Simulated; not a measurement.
# Co: which moments are parallel?

Co, trigonal, space group P3̄m1 (No. 164). Collinear spins, PBEsol. Arrows show the moments; their direction in space is only a way to draw them. Thin lines mark a cell that repeats in the calculation.

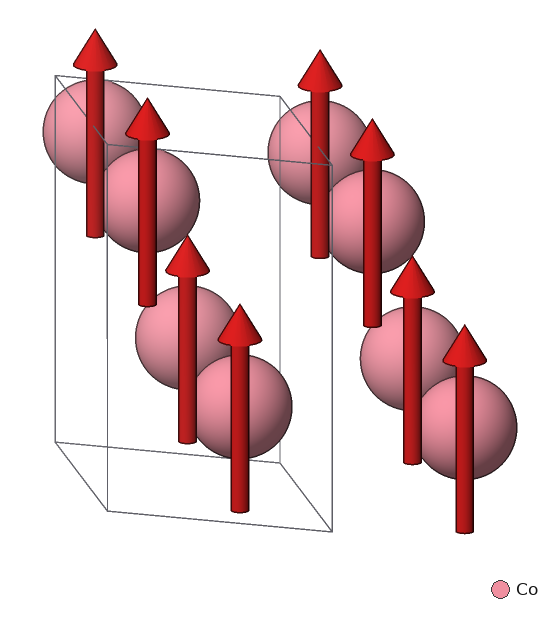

The Co atoms carry 1.67 μB each, as the program attributes them to the atoms. All Co moments point the same way: the order is ferromagnetic. Whether this order is the lowest in energy takes runs of other orders to tell.

The underlying crystal structure is not the ambient form of Co, or its cell was measured under non-ambient conditions.

Measured cost: 5.1 s on 4 threads of Arm Neoverse V2, shared host (SCF, PBEsol, spin-polarised, Co, 2 atoms, k-mesh 18×18×10, cutoff 420 eV).
